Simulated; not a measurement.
**C2H5BBrInO: a spread of methods and bases**

How do the results and run time of C2H5BBrInO respond when the settings are drawn wide?

Program: an electronic-structure code, Gaussian basis. Level of theory: the settings change from run to run. These are calculated values, not measurements.

### Step 1. The molecule

An earlier PBE0-D4 in a triple-zeta def2 set relaxation fixed the geometry. In takes a core potential in def2 sets; no spin-orbit term is included.

SMILES `B[O][In]([Br])[CH]=C`, 11 atoms, charge 0, spin multiplicity 1.

Atoms are counted from 1 here; the program's logs count them from 0.

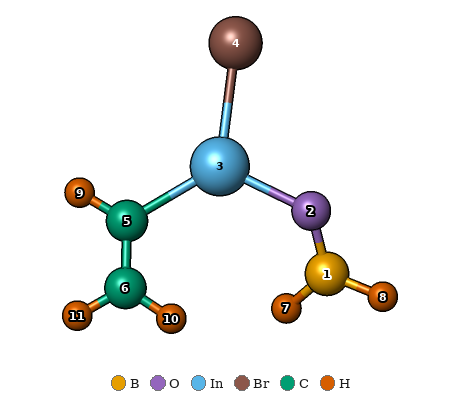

The geometry (boron amber, oxygen purple, indium blue, bromine brown, carbon teal, hydrogen orange); atoms are numbered from 1 in the order of the file.

### Step 2. wB97M-V/def2-mTZVP

Set apart from the defaults: finite nuclei.

in.yaml reads:

```yaml
crystal:
  periodic: [false, false, false]
  atoms:
    - {symbol: B, position_ang: [-1.512094, -1.131775, 1.370473]}
    - {symbol: O, position_ang: [-1.259368, -1.566393, 0.133269]}
    - {symbol: In, position_ang: [-0.399303, -0.460628, -1.302509]}
    - {symbol: Br, position_ang: [-1.337222, -1.079545, -3.481766]}
    - {symbol: C, position_ang: [1.130570, 0.934146, -0.904709]}
    - {symbol: C, position_ang: [1.561990, 1.166332, 0.330043]}
    - {symbol: H, position_ang: [-1.270483, 0.013396, 1.701334]}
    - {symbol: H, position_ang: [-1.989937, -1.894761, 2.171885]}
    - {symbol: H, position_ang: [1.567965, 1.467263, -1.743765]}
    - {symbol: H, position_ang: [1.153258, 0.665609, 1.201993]}
    - {symbol: H, position_ang: [2.354615, 1.886357, 0.523753]}
basis:
  gaussian: {orbitals: def2-mTZVP, nuclear_model: gaussian}
hamiltonian: {xc: {name: wB97M-V}}
output: {forces: true}
```

On the command line:

```console
dft run in.yaml --threads 4 --pin off --events-out ev --progress --plain --max-ram 10444MiB
```

Log:

```text
Functional definition: wB97M-V
  name "wB97M-V"
  cite "Mardirossian & Head-Gordon, J. Chem. Phys. 144, 214110 (2016) doi:10.1063/1.4952647"
  cite "Becke, J. Chem. Phys. 107, 8554 (1997) doi:10.1063/1.475007"
  cite "Vydrov & Van Voorhis, J. Chem. Phys. 133, 244103 (2010) doi:10.1063/1.3521275"
  # Of w^i u^j: cxij and so on, Table III.
  parameter omega = 0.3/bohr
  parameter cx = 0.15
  parameter cx01 = 1.007
  parameter cx10 = 0.259
  parameter css00 = 0.443
  parameter css04 = -1.437
  parameter css10 = -4.535
  parameter css20 = -3.390
  parameter css43 = 4.278
  parameter cos00 = 1.000
  parameter cos10 = 1.358
  parameter cos20 = 2.924
  parameter cos21 = -8.812
  parameter cos60 = -1.390
  parameter cos61 = 9.142
  parameter b = 6.0
  parameter c = 0.01
  gx(w, u) = 1 - cx + cx01*u + cx10*w
  gss(w, u) = css00 + css04*u^4 + css10*w + css20*w^2 + css43*w^4*u^3
  gos(w, u) = cos00 + cos10*w + (cos20 + cos21*u)*w^2 + (cos60 + cos61*u)*w^6
  exchange = spin_sum(e_x_unif_sr(omega)*gx(b97_w, b97_u_x)) + cx*exact_x_sr(omega) + exact_x_lr(omega)
  correlation = spin_sum(e_c_pw_mod_same_spin*gss(b97_w, b97_u_same))
      + integral(e_c_pw_mod_opposite_spin*gos(b97_w_opposite, b97_u_opposite)) + vv10(b, c)
1672 factors; integrals over basis functions are off by at most 1.2e-3 eV
434 factors; integrals over basis functions are off by at most 8.2e-6 eV
mean field evaluation 1: about -80086.9869 eV, gradient 6.3e1 eV
mean field evaluation 2: about -80084.0296 eV, gradient 7.8e1 eV
mean field evaluation 4: about -80094.6563 eV, gradient 3.2e0 eV
mean field evaluation 8: about -80094.7704 eV, gradient 2.5e-1 eV
mean field evaluation 16: about -80094.7706 eV, gradient 1.9e-4 eV
mean field -80094.77057317 eV, -2943.4285283786 hartree, gradient 5.9e-5 eV, S^2 0.000000; 0 other end points of the search recorded, 0 dependent functions left out
the calculation of the forces begins
reference -80094.77064299 eV, -2943.4285309443 hartree; 43, 43 occupied and 125, 125 virtual orbitals, 1672 factors
Total energy: -80094.77064299 eV, -2943.4285309443 hartree
Atom 0 at    -1.512094    -1.131775     1.370473 Å, force    -0.098605     0.034592     0.351642 eV/Å
Atom 1 at    -1.259368    -1.566393     0.133269 Å, force    -0.030821    -0.126458    -0.040028 eV/Å
Atom 2 at    -0.399303    -0.460628    -1.302509 Å, force     0.065307     0.073670    -0.093416 eV/Å
Atom 3 at    -1.337222    -1.079545    -3.481766 Å, force    -0.013118    -0.006322    -0.051534 eV/Å
Atom 4 at     1.130570     0.934146    -0.904709 Å, force    -0.006729     0.013306    -0.080283 eV/Å
Atom 5 at     1.561990     1.166332     0.330043 Å, force     0.043035     0.037601     0.029503 eV/Å
Atom 6 at    -1.270483     0.013396     1.701334 Å, force    -0.019757    -0.126913    -0.055408 eV/Å
Atom 7 at    -1.989937    -1.894761     2.171885 Å, force     0.065058     0.116593    -0.103451 eV/Å
Atom 8 at     1.567965     1.467263    -1.743765 Å, force     0.011647    -0.000981     0.070981 eV/Å
Atom 9 at     1.153258     0.665609     1.201993 Å, force     0.028101     0.029156    -0.031527 eV/Å
Atom 10 at     2.354615     1.886357     0.523753 Å, force    -0.044119    -0.044243     0.003520 eV/Å
Dipole moment:     0.573146     0.517588     0.044150 e Å
```

Wall time 10 s (4 threads of Intel Xeon at 2.80GHz, shared host); peak memory 0.75 GiB.

Largest force 0.367 eV/Å, dipole 3.72 D.

### Step 3. BLYP/def2-SVP

Options: a point charge of 2.00 e beside it, D3(BJ) with three-body dispersion, the search for lower states set to full.

in.yaml, as its differences from that of step 2:

```diff
@@ -15,4 +15,5 @@
 basis:
-  gaussian: {orbitals: def2-mTZVP, nuclear_model: gaussian}
-hamiltonian: {xc: {name: wB97M-V}}
+  gaussian: {orbitals: def2-SVP, point_charges: [{charge: 2.00, position_ang: [6.374, -0.237, 0.887]}]}
+hamiltonian: {xc: {name: BLYP}, dispersion: d3bjatm}
+scf: {lower_state_search: full}
 output: {forces: true}
```

Launched as before.

Log:

```text
Functional definition: BLYP
  name "BLYP"
  cite "Becke, Phys. Rev. A 38, 3098 (1988) doi:10.1103/PhysRevA.38.3098"
  cite "Lee, Yang & Parr, Phys. Rev. B 37, 785 (1988) doi:10.1103/PhysRevB.37.785"
  parameter beta = 0.0042
  parameter a = 0.04918
  parameter b = 0.132
  parameter c = 0.2533
  parameter d = 0.349
  exchange = b88_x(beta = beta)
  correlation = lyp_c(a = a, b = b, c = c, d = d)
1564 factors; their error is unknown
mean field evaluation 1: about -80042.7704 eV, gradient 1.2e2 eV
mean field evaluation 2: about -79589.0169 eV, gradient 3.0e2 eV
mean field evaluation 4: about -80079.7703 eV, gradient 4.5e1 eV
mean field evaluation 8: about -80085.9406 eV, gradient 7.4e-1 eV
mean field evaluation 16: about -80085.8540 eV, gradient 1.0e-3 eV
mean field evaluation 32: about -80027.1715 eV, gradient 1.1e2 eV
mean field evaluation 64: about -80068.1475 eV, gradient 1.4e1 eV
mean field -80085.85396847 eV, -2943.1008491997 hartree, gradient 5.6e-5 eV, S^2 0.000000; 2 other end points of the search recorded, 0 dependent functions left out
the calculation of the forces begins
reference -80085.85437638 eV, -2943.1008641904 hartree; 43, 43 occupied and 96, 96 virtual orbitals, 1564 factors
Total energy: -80086.41814223 eV, -2943.1215822032 hartree
Atom 0 at    -1.512094    -1.131775     1.370473 Å, force    -0.225133     0.180222     0.530295 eV/Å
Atom 1 at    -1.259368    -1.566393     0.133269 Å, force    -0.078514    -0.789622     0.048986 eV/Å
Atom 2 at    -0.399303    -0.460628    -1.302509 Å, force    -0.418027     0.092763    -0.676738 eV/Å
Atom 3 at    -1.337222    -1.079545    -3.481766 Å, force    -0.098148    -0.103758    -0.477273 eV/Å
Atom 4 at     1.130570     0.934146    -0.904709 Å, force     0.094083    -0.114110    -0.465448 eV/Å
Atom 5 at     1.561990     1.166332     0.330043 Å, force     0.387574    -0.100693     0.527140 eV/Å
Atom 6 at    -1.270483     0.013396     1.701334 Å, force     0.134984     0.324892     0.101276 eV/Å
Atom 7 at    -1.989937    -1.894761     2.171885 Å, force    -0.088620    -0.231986     0.189833 eV/Å
Atom 8 at     1.567965     1.467263    -1.743765 Å, force     0.183549     0.346522    -0.477867 eV/Å
Atom 9 at     1.153258     0.665609     1.201993 Å, force    -0.292143    -0.208446     0.499232 eV/Å
Atom 10 at     2.354615     1.886357     0.523753 Å, force     0.446496     0.603685     0.191960 eV/Å
Dipole moment:     0.060522     0.339694    -0.286688 e Å
```

Run time: 2.8 s. Hardware: 4 threads of Intel Xeon at 2.80GHz, shared host.

Largest force 0.801 eV/Å, dipole 2.15 D.

### Step 4. B3LYP5/def2-mTZVPP

This run has high accuracy.

in.yaml, as its differences from that of step 3:

```diff
@@ -15,5 +15,5 @@
 basis:
-  gaussian: {orbitals: def2-SVP, point_charges: [{charge: 2.00, position_ang: [6.374, -0.237, 0.887]}]}
-hamiltonian: {xc: {name: BLYP}, dispersion: d3bjatm}
-scf: {lower_state_search: full}
+  gaussian: {orbitals: def2-mTZVPP}
+hamiltonian: {xc: {name: B3LYP5}}
+accuracy: high
 output: {forces: true}
```

The command is unchanged.

Log:

```text
Functional definition: B3LYP5
  name "B3LYP5"
  cite "Stephens, Devlin, Chabalowski & Frisch, J. Phys. Chem. 98, 11623 (1994) doi:10.1021/j100096a001"
  cite "Becke, Phys. Rev. A 38, 3098 (1988) doi:10.1103/PhysRevA.38.3098"
  cite "Lee, Yang & Parr, Phys. Rev. B 37, 785 (1988) doi:10.1103/PhysRevB.37.785"
  cite "Vosko, Wilk & Nusair, Can. J. Phys. 58, 1200 (1980) doi:10.1139/p80-159"
  parameter a0 = 0.2
  parameter ax = 0.72
  parameter ac = 0.81
  exchange = (1 - a0 - ax)*slater_x + ax*b88_x + a0*exact_x
  correlation = (1 - ac)*vwn5_c + ac*lyp_c
3716 factors; integrals over basis functions are off by at most 2.6e-8 eV
mean field evaluation 1: about -80082.7214 eV, gradient 8.1e1 eV
mean field evaluation 2: about -80029.2600 eV, gradient 1.7e2 eV
mean field evaluation 4: about -80095.7960 eV, gradient 1.6e1 eV
mean field evaluation 8: about -80096.3331 eV, gradient 5.4e-1 eV
mean field evaluation 16: about -80096.5074 eV, gradient 2.9e-4 eV
mean field -80096.50737560 eV, -2943.4923546906 hartree, gradient 8.1e-8 eV, S^2 0.000000; 0 other end points of the search recorded, 0 dependent functions left out
the calculation of the forces begins
reference -80096.50742486 eV, -2943.4923565007 hartree; 43, 43 occupied and 135, 135 virtual orbitals, 3716 factors
Total energy: -80096.50742486 eV, -2943.4923565007 hartree
Atom 0 at    -1.512094    -1.131775     1.370473 Å, force    -0.084107     0.072431     0.304745 eV/Å
Atom 1 at    -1.259368    -1.566393     0.133269 Å, force    -0.185933    -0.306115     0.244689 eV/Å
Atom 2 at    -0.399303    -0.460628    -1.302509 Å, force     0.112290     0.128899    -0.127739 eV/Å
Atom 3 at    -1.337222    -1.079545    -3.481766 Å, force    -0.177719    -0.118658    -0.440588 eV/Å
Atom 4 at     1.130570     0.934146    -0.904709 Å, force     0.240031     0.232887    -0.077008 eV/Å
Atom 5 at     1.561990     1.166332     0.330043 Å, force     0.069725     0.042591     0.152139 eV/Å
Atom 6 at    -1.270483     0.013396     1.701334 Å, force    -0.034781    -0.128543    -0.018446 eV/Å
Atom 7 at    -1.989937    -1.894761     2.171885 Å, force     0.033522     0.056439    -0.055466 eV/Å
Atom 8 at     1.567965     1.467263    -1.743765 Å, force    -0.002445    -0.002073    -0.004851 eV/Å
Atom 9 at     1.153258     0.665609     1.201993 Å, force     0.029253     0.023786     0.007957 eV/Å
Atom 10 at     2.354615     1.886357     0.523753 Å, force     0.000163    -0.001645     0.014568 eV/Å
Dipole moment:     0.579202     0.527591     0.064644 e Å
```

Wall time 12 s (4 threads of Intel Xeon at 2.80GHz, shared host); peak memory 1.1 GiB.

Largest force 0.490 eV/Å, dipole 3.78 D.

### Step 5. revPBE0/STO-3G

Options: atoms shaken by 0.08 Å, D4 dispersion.

in.yaml reads:

```yaml
crystal:
  periodic: [false, false, false]
  atoms:
    - {symbol: B, position_ang: [-1.573247, -1.062524, 1.412121]}
    - {symbol: O, position_ang: [-1.213337, -1.607039, 0.067464]}
    - {symbol: In, position_ang: [-0.416760, -0.605430, -1.100233]}
    - {symbol: Br, position_ang: [-1.300289, -1.198085, -3.373304]}
    - {symbol: C, position_ang: [1.146964, 0.973805, -0.751231]}
    - {symbol: C, position_ang: [1.621720, 1.229042, 0.440695]}
    - {symbol: H, position_ang: [-1.261718, 0.085567, 1.657405]}
    - {symbol: H, position_ang: [-1.927385, -1.809335, 2.253597]}
    - {symbol: H, position_ang: [1.488262, 1.481633, -1.707345]}
    - {symbol: H, position_ang: [1.342247, 0.661245, 1.137826]}
    - {symbol: H, position_ang: [2.183239, 1.842146, 0.645322]}
basis:
  gaussian: {orbitals: STO-3G}
hamiltonian: {xc: {name: revPBE0}, dispersion: d4}
output: {forces: true}
```

The command is unchanged.

Log:

```text
Functional definition: revPBE0
  name "revPBE0"
  cite "Zhang & Yang, Phys. Rev. Lett. 80, 890 (1998) doi:10.1103/PhysRevLett.80.890"
  cite "Adamo & Barone, J. Chem. Phys. 110, 6158 (1999) doi:10.1063/1.478522"
  cite "Perdew, Burke & Ernzerhof, Phys. Rev. Lett. 77, 3865 (1996) doi:10.1103/PhysRevLett.77.3865"
  parameter a = 0.25
  parameter kappa = 1.245
  parameter beta = 0.06672455060314922
  exchange = (1 - a)*pbe_x(kappa = kappa, mu = beta*pi^2/3) + a*exact_x
  correlation = pbe_c(beta = beta)
893 factors; integrals over basis functions are off by at most 5.5e-5 eV
mean field evaluation 1: about -228781.0107 eV, gradient 2.6e1 eV
mean field evaluation 2: about -228778.6684 eV, gradient 4.3e1 eV
mean field evaluation 4: about -228783.7070 eV, gradient 1.5e0 eV
mean field evaluation 8: about -228783.6466 eV, gradient 3.5e-2 eV
mean field -228783.64665061 eV, -8407.6439392843 hartree, gradient 2.1e-5 eV, S^2 0.000000; 0 other end points of the search recorded, 0 dependent functions left out
the calculation of the forces begins
reference -228783.64667470 eV, -8407.6439401698 hartree; 57, 57 occupied and 13, 13 virtual orbitals, 893 factors
Total energy: -228784.23766489 eV, -8407.6656586587 hartree
Atom 0 at    -1.573247    -1.062524     1.412121 Å, force     2.468080    -1.532548    -4.243224 eV/Å
Atom 1 at    -1.213337    -1.607039     0.067464 Å, force    -3.494041    -0.005438     7.734120 eV/Å
Atom 2 at    -0.416760    -0.605430    -1.100233 Å, force     2.923479     3.314010    -3.721562 eV/Å
Atom 3 at    -1.300289    -1.198085    -3.373304 Å, force     0.589628     0.377269     1.121654 eV/Å
Atom 4 at     1.146964     0.973805    -0.751231 Å, force    -2.064463    -1.905627    -4.039477 eV/Å
Atom 5 at     1.621720     1.229042     0.440695 Å, force    -9.408385    -8.335576    -9.850910 eV/Å
Atom 6 at    -1.261718     0.085567     1.657405 Å, force    -0.673187    -0.803440    -0.119077 eV/Å
Atom 7 at    -1.927385    -1.809335     2.253597 Å, force    -0.323281     0.092573    -0.172543 eV/Å
Atom 8 at     1.488262     1.481633    -1.707345 Å, force    -0.150828     0.081597     1.494249 eV/Å
Atom 9 at     1.342247     0.661245     1.137826 Å, force    -2.911245    -5.374686     7.455706 eV/Å
Atom 10 at     2.183239     1.842146     0.645322 Å, force    13.044242    14.091868     4.341065 eV/Å
Dipole moment:     0.196109     0.147598     0.191374 e Å
```

It took 1.4 s on 4 threads of Intel Xeon at 2.80GHz, shared host.

Largest force 19.687 eV/Å, dipole 1.49 D.

### Step 6. SPW92/STO-3G

Set apart from the defaults: multiplicity 3, high accuracy.

in.yaml reads:

```yaml
crystal:
  periodic: [false, false, false]
  atoms:
    - {symbol: B, position_ang: [-1.512094, -1.131775, 1.370473]}
    - {symbol: O, position_ang: [-1.259368, -1.566393, 0.133269]}
    - {symbol: In, position_ang: [-0.399303, -0.460628, -1.302509]}
    - {symbol: Br, position_ang: [-1.337222, -1.079545, -3.481766]}
    - {symbol: C, position_ang: [1.130570, 0.934146, -0.904709]}
    - {symbol: C, position_ang: [1.561990, 1.166332, 0.330043]}
    - {symbol: H, position_ang: [-1.270483, 0.013396, 1.701334]}
    - {symbol: H, position_ang: [-1.989937, -1.894761, 2.171885]}
    - {symbol: H, position_ang: [1.567965, 1.467263, -1.743765]}
    - {symbol: H, position_ang: [1.153258, 0.665609, 1.201993]}
    - {symbol: H, position_ang: [2.354615, 1.886357, 0.523753]}
basis:
  gaussian: {orbitals: STO-3G}
magnetization: {spin_polarized: true, initial_magnetization: 2}
hamiltonian: {xc: {name: SPW92}}
accuracy: high
output: {forces: true}
```

Same command.

Log:

```text
Functional definition: SPW92
  name "SPW92"
  cite "Dirac, Proc. Camb. Phil. Soc. 26, 376 (1930) doi:10.1017/S0305004100016108"
  cite "Slater, Phys. Rev. 81, 385 (1951) doi:10.1103/PhysRev.81.385"
  cite "Perdew & Wang, Phys. Rev. B 45, 13244 (1992) doi:10.1103/PhysRevB.45.13244"
  exchange = slater_x
  correlation = pw_c
1319 factors; integrals over basis functions are off by at most 2.9e-8 eV
mean field evaluation 1: about -228461.0243 eV, gradient 6.5e1 eV
mean field evaluation 2: about -228387.5497 eV, gradient 8.7e1 eV
mean field evaluation 4: about -228486.3072 eV, gradient 2.2e1 eV
mean field evaluation 8: about -228490.4597 eV, gradient 1.6e0 eV
mean field evaluation 16: about -228490.3483 eV, gradient 1.9e-3 eV
mean field evaluation 32: about -228490.3483 eV, gradient 4.5e-8 eV
mean field evaluation 64: about -228488.0389 eV, gradient 8.3e-1 eV
mean field -228490.34826987 eV, -8396.8654225971 hartree, gradient 4.5e-8 eV, S^2 2.002461; 6 other end points of the search recorded, 0 dependent functions left out
the calculation of the forces begins
reference -228490.34827261 eV, -8396.8654226977 hartree; 58, 56 occupied and 12, 14 virtual orbitals, 1319 factors
Total energy: -228490.34827261 eV, -8396.8654226977 hartree
Atom 0 at    -1.512094    -1.131775     1.370473 Å, force     0.032302     0.004881     0.205966 eV/Å
Atom 1 at    -1.259368    -1.566393     0.133269 Å, force     0.846827     1.608699    -0.523273 eV/Å
Atom 2 at    -0.399303    -0.460628    -1.302509 Å, force     1.018638     0.897210    -0.301349 eV/Å
Atom 3 at    -1.337222    -1.079545    -3.481766 Å, force     0.563671     0.272496     1.210149 eV/Å
Atom 4 at     1.130570     0.934146    -0.904709 Å, force    -3.274550    -3.040818    -0.842073 eV/Å
Atom 5 at     1.561990     1.166332     0.330043 Å, force     0.395297     0.303929     0.754139 eV/Å
Atom 6 at    -1.270483     0.013396     1.701334 Å, force    -0.084817    -0.742909    -0.090745 eV/Å
Atom 7 at    -1.989937    -1.894761     2.171885 Å, force     0.163404     0.336174    -0.414554 eV/Å
Atom 8 at     1.567965     1.467263    -1.743765 Å, force     0.135594     0.237801    -0.683824 eV/Å
Atom 9 at     1.153258     0.665609     1.201993 Å, force    -0.180753    -0.197442     0.531792 eV/Å
Atom 10 at     2.354615     1.886357     0.523753 Å, force     0.384388     0.319979     0.153771 eV/Å
Dipole moment:     0.055356    -0.007886    -0.016832 e Å
```

Wall time 3.7 s (4 threads of Intel Xeon at 2.80GHz, shared host); peak memory 0.25 GiB.

Largest force 4.547 eV/Å, dipole 0.28 D, ⟨S²⟩ 2.002.

### Step 7. B3LYP5/x2c-TZVPPall

Set apart from the defaults: the search for lower states set to off.

in.yaml, as its differences from that of step 6:

```diff
@@ -15,6 +15,4 @@
 basis:
-  gaussian: {orbitals: STO-3G}
-magnetization: {spin_polarized: true, initial_magnetization: 2}
-hamiltonian: {xc: {name: SPW92}}
-accuracy: high
-output: {forces: true}
+  gaussian: {orbitals: x2c-TZVPPall}
+hamiltonian: {xc: {name: B3LYP5}}
+scf: {lower_state_search: off}
```

Launched as before.

Log:

```text
Functional definition: B3LYP5
  name "B3LYP5"
  cite "Stephens, Devlin, Chabalowski & Frisch, J. Phys. Chem. 98, 11623 (1994) doi:10.1021/j100096a001"
  cite "Becke, Phys. Rev. A 38, 3098 (1988) doi:10.1103/PhysRevA.38.3098"
  cite "Lee, Yang & Parr, Phys. Rev. B 37, 785 (1988) doi:10.1103/PhysRevB.37.785"
  cite "Vosko, Wilk & Nusair, Can. J. Phys. 58, 1200 (1980) doi:10.1139/p80-159"
  parameter a0 = 0.2
  parameter ax = 0.72
  parameter ac = 0.81
  exchange = (1 - a0 - ax)*slater_x + ax*b88_x + a0*exact_x
  correlation = (1 - ac)*vwn5_c + ac*lyp_c
these checks for a lower state are left out or cut short: stability, starts, cluster_reference, orbital_swaps, neighbouring_geometries, increment
2045 factors; their error is unknown
mean field evaluation 1: about -235813.8493 eV, gradient 8.1e1 eV
mean field evaluation 2: about -235766.3036 eV, gradient 1.6e2 eV
mean field evaluation 4: about -235827.0698 eV, gradient 1.6e1 eV
mean field evaluation 8: about -235827.6098 eV, gradient 1.2e-1 eV
mean field evaluation 16: about -235828.1196 eV, gradient 6.3e-4 eV
mean field -235828.11964864 eV, -8666.5235470467 hartree, gradient 1.9e-6 eV, S^2 0.000000; 0 other end points of the search recorded, 0 dependent functions left out
reference -235828.11995406 eV, -8666.5235582709 hartree; 57, 57 occupied and 245, 245 virtual orbitals, 2045 factors
Total energy: -235828.11995406 eV, -8666.5235582709 hartree
Relativity: scalar
Checks for a lower state left out: stability, starts, cluster_reference, orbital_swaps, neighbouring_geometries, increment
```

It took 4.4 s on 4 threads of Intel Xeon at 2.80GHz, shared host; peak memory 1.1 GiB.

(Continued in part 2 of 2.)
